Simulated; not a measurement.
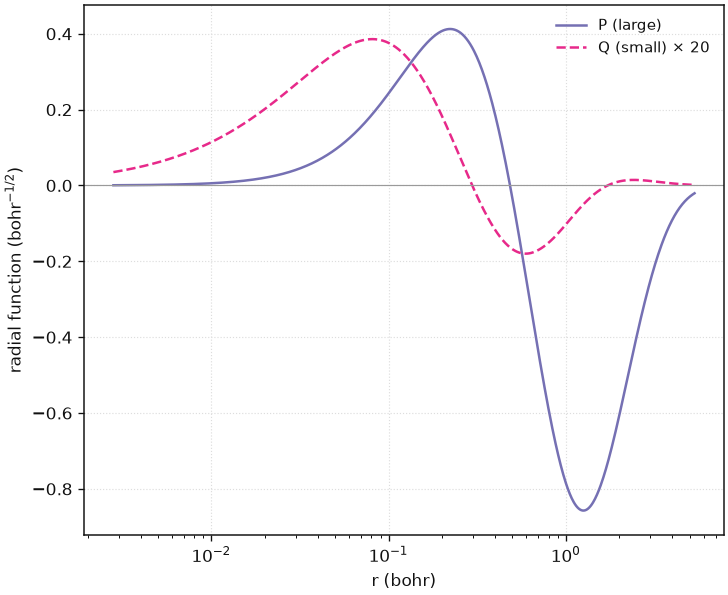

The Ar⁺ ion in the configuration [Ne] 3s2 3p5 (3p1/2: 2, 3p3/2: 3). All numbers are computed, not measured: Dirac Kohn-Sham, B86b exchange with PBE correlation, spin-unpolarised, spherical densities, finite nucleus (the in-house radial solver).

The plot shows the large and small radial components of one occupied spinor.

Which spinor (n, l, j) is it?

Answer. It is 3p1/2. The spinor has κ = 1: the large component has l = 1 and 1 radial node (r = 0.484 bohr), the small one has l = 0. The small component carries 0.0091 % of the norm; ⟨r⟩ = 1.55 bohr and the eigenvalue is −22.3 eV. The nodes of P give n − l − 1 and its extent picks the shell; Q has as many nodes as P for κ < 0 and one more for κ > 0.

Timing: the run behind this took 0.08 s of wall time on one thread (processor not recorded).
